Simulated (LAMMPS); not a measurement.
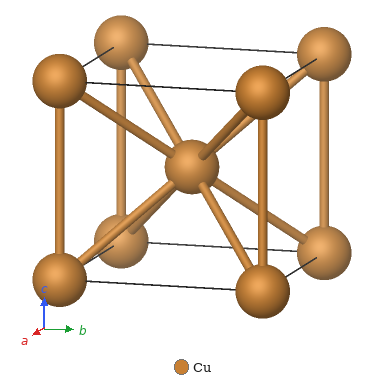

System: Cu, space group I4/mmm (No. 139). The picture shows the conventional cell.

Input of the run:
```
units metal
atom_style atomic
boundary p p p
atom_modify map array
read_data data.Cu
pair_style meam
pair_coeff * * library.meam Cu Cu.meam Cu
neighbor 2.0 bin
neigh_modify every 1 delay 0 check yes one 10000 page 200000
thermo_style custom step temp pe ke etotal press pxx pyy pzz pyz pxz pxy lx ly lz xy xz yz fmax
thermo_modify norm no format float %.10g
thermo 1
dump d all custom 1 dump.txt id type xsu ysu zsu fx fy fz
dump_modify d sort id format float %.9g
run 0
undump d
thermo 0
thermo_style custom step pe press vol pxx pyy pzz pyz pxz pxy fmax
thermo_modify norm no format float %.10g
change_box all x scale 0.979586108716 y scale 0.979586108716 z scale 0.979586108716 xy final $(xy*0.979586108716) xz final $(xz*0.979586108716) yz final $(yz*0.979586108716) remap units box
run 0
print "eos $(vol/atoms:%.8f) $(pe/atoms:%.9f) $(press:%.4f)"
change_box all x scale 1.007042485551 y scale 1.007042485551 z scale 1.007042485551 xy final $(xy*1.007042485551) xz final $(xz*1.007042485551) yz final $(yz*1.007042485551) remap units box
run 0
print "eos $(vol/atoms:%.8f) $(pe/atoms:%.9f) $(press:%.4f)"
change_box all x scale 1.006896769663 y scale 1.006896769663 z scale 1.006896769663 xy final $(xy*1.006896769663) xz final $(xz*1.006896769663) yz final $(yz*1.006896769663) remap units box
run 0
print "eos $(vol/atoms:%.8f) $(pe/atoms:%.9f) $(press:%.4f)"
change_box all x scale 1.006756961724 y scale 1.006756961724 z scale 1.006756961724 xy final $(xy*1.006756961724) xz final $(xz*1.006756961724) yz final $(yz*1.006756961724) remap units box
run 0
print "eos $(vol/atoms:%.8f) $(pe/atoms:%.9f) $(press:%.4f)"
change_box all x scale 1.006622709560 y scale 1.006622709560 z scale 1.006622709560 xy final $(xy*1.006622709560) xz final $(xz*1.006622709560) yz final $(yz*1.006622709560) remap units box
run 0
print "eos $(vol/atoms:%.8f) $(pe/atoms:%.9f) $(press:%.4f)"
change_box all x scale 1.006493688448 y scale 1.006493688448 z scale 1.006493688448 xy final $(xy*1.006493688448) xz final $(xz*1.006493688448) yz final $(yz*1.006493688448) remap units box
run 0
print "eos $(vol/atoms:%.8f) $(pe/atoms:%.9f) $(press:%.4f)"
change_box all x scale 1.006369598483 y scale 1.006369598483 z scale 1.006369598483 xy final $(xy*1.006369598483) xz final $(xz*1.006369598483) yz final $(yz*1.006369598483) remap units box
run 0
print "eos $(vol/atoms:%.8f) $(pe/atoms:%.9f) $(press:%.4f)"
```

Run as:
```bash
lmp -in in.lammps -log none -nocite
```

Computed with LAMMPS 22 Jul 2025 update 4: interatomic potential or force field; energies at scaled volumes of the given cell, shape and fractions fixed unless a setting frees them, counted from the fit's minimum, third-order Birch-Murnaghan fit.

- method: MEAM
- potentials: Cu.meam

Describe the result: the energy and pressure against volume. The volume takes the values 10.77, 11.00, 11.23, 11.46, 11.69, 11.92, 12.15 Å³/atom.

A third-order Birch–Murnaghan fit gives V0 = 10.88 Å³/atom, B0 = 130 GPa and B′ = 4.3. The energy rises from 0.49 meV/atom at volume 10.77 Å³/atom to 48.86 meV/atom at 12.15 Å³/atom. The pressure falls from 1.38 GPa at volume 10.77 Å³/atom to −11.27 GPa at 12.15 Å³/atom, and changes sign near 10.89 Å³/atom.

| volume (Å³/atom) | energy (meV/atom) | pressure (GPa) |
| --- | --- | --- |
| 10.77 | 0.49 | 1.38 |
| 11.00 | 0.49 | −1.35 |
| 11.23 | 4.20 | −3.79 |
| 11.46 | 11.22 | −5.98 |
| 11.69 | 21.20 | −7.95 |
| 11.92 | 33.85 | −9.70 |
| 12.15 | 48.86 | −11.27 |

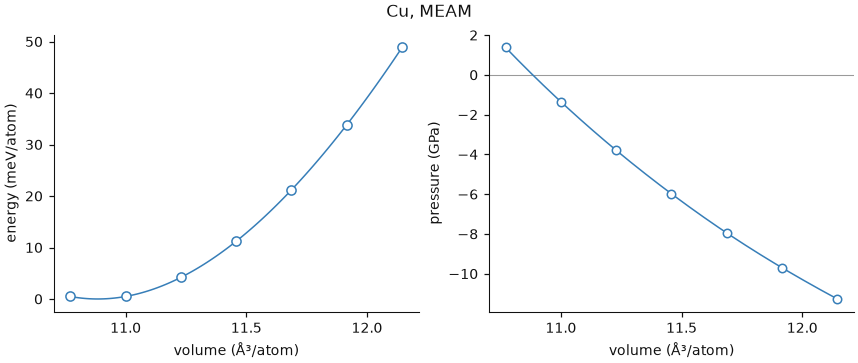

Limits of the calculation: shape and atomic fractions are frozen while scaling, which makes layered, chain and framework solids too stiff.

Cost: the LAMMPS run behind this took 0.08 s (wall time) on one thread of Arm Neoverse V2. The host was shared, so the time is rough.
